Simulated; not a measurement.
**YScO3: density, localisation and related maps**

Input

```
crystal:
  lattice:
    - [3.5391128694, 0.0, 0.0]
    - [-1.7695564347, 3.0649616518, 0.0]
    - [0.0, 0.0, 5.8007488413]
  atoms:
    - { symbol: "Y", position: [0.3333333333, 0.6666666667, 0.2259932755] }
    - { symbol: Sc, position: [0.6666666667, 0.3333333333, 0.7281560305] }
    - { symbol: O, position: [0.6666666667, 0.3333333333, 0.3702137332] }
    - { symbol: O, position: [0.3333333333, 0.6666666667, 0.6706441626] }
    - { symbol: O, position: [0.0, 0.0, 0.0049927983] }
basis:
  ecutwfc: 420
kpoints:
  mp_grid: { grid: [6, 6, 4] }
hamiltonian:
  xc: pbe
scf:
  occupations: { method: fixed }
output:
  forces: true
  stress: true
  eigenvalues: true
  write_density: true
  write_potential: true
  elf: true
  volumetric_format: npy
relax:
  adjacent_minimum: "off"
  f_tol: 0.001
  max_steps: 60
  cell: { stress_tol: 0.01 }
```

Command:

```sh
dft run input.yaml --threads 1 --pin off --max-ram 2560MiB --backend cpu --events-out ev --progress --plain --runs-dir out
```

Below, planes, directions and counts refer to the conventional cell (a = 3.54 Å, b = 3.54 Å, c = 5.80 Å, α = 90.00°, β = 90.00°, γ = 120.00°).

The fields are those of the run's last geometry, not of the input's.

Space group P3m1; a structure generated by program, which may or may not match a known phase.

Level of theory: DFT PBE, scalar-relativistic, plane waves, PAW.

The density is the valence pseudo-density of a PAW calculation; it isn't the true density close to the nuclei.

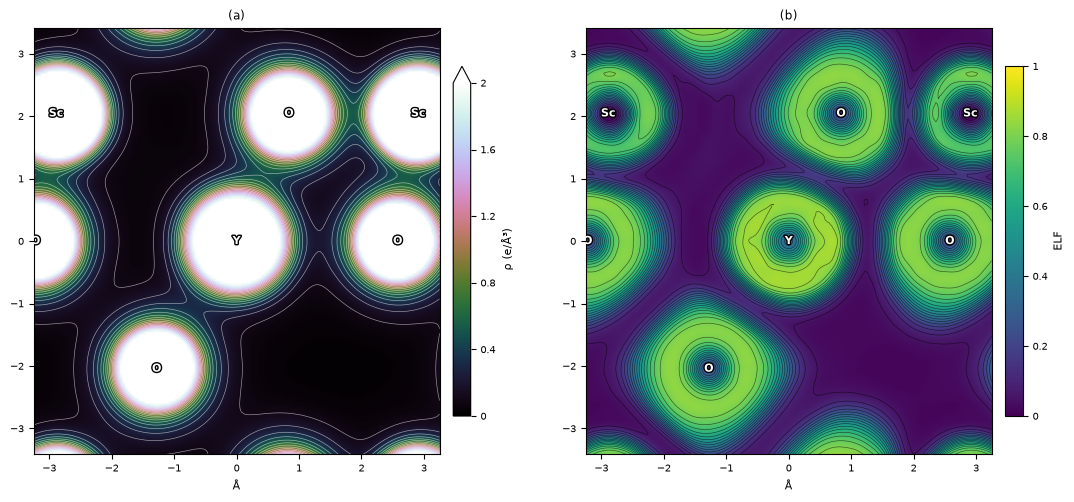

Figure 1. (a) valence pseudo-density; (b) ELF on the (110) plane of the conventional cell.

Question: Read the bonding off the picture.

Answer: The plane passes through Y, Sc and O nuclei. Sc–O (2.07 Å): ρ is about 0.54 e/Å³ halfway; the ELF peaks at about 0.85 in the valence shell of O, 0.6 Å from its nucleus, and is about 0.15 at the midpoint; no shared electron pair shows on this line. Y–O (2.21 Å): the density is about 0.51 e/Å³ at the midpoint; the ELF peaks at about 0.80 in the valence shell of O, 0.6 Å from its nucleus, and drops to about 0.15 between the two atoms (an ionic contact with no shared pair). Y–O (2.41 Å): ρ at the midpoint is about 0.32 e/Å³; the ELF is about 0.10 at the midpoint (an ionic contact with no shared pair). Between the atoms the lowest density in this plane is 0.02 e/Å³. The features right at Y and Sc lie inside the PAW spheres, where the map follows smoothed inner orbitals and isn't to be read closely.

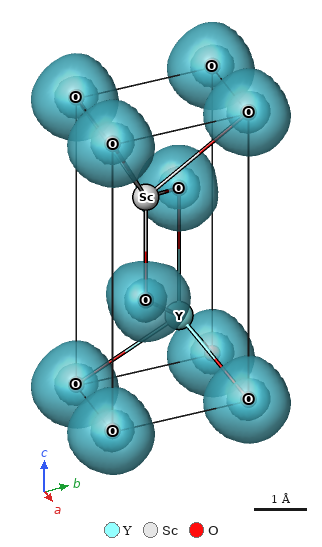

Figure 2. Isosurface of the electron localisation function at 0.75 (cyan), seen slightly off an axis. Core shells and regions of very low density are left out. Sticks mark near contacts.

Question: What do the ELF domains correspond to?

Answer: The surface consists of three regions wrapped around O (the valence shell of each), counted in one cell of 5 atoms. Regions shared between cells count once.

Question: Does the calculation give a band gap?

Answer: It is gapped, with a Kohn–Sham gap of 3.6 eV on the k-point mesh, an upper bound to the gap of this method.

Cost: the PBE cell relaxation behind this (5 atoms in its input) took 31 s of wall time on one thread of AMD EPYC 7R43 (Zen 3), with a peak memory of 0.43 GiB. The host was shared, and the program was a development build.
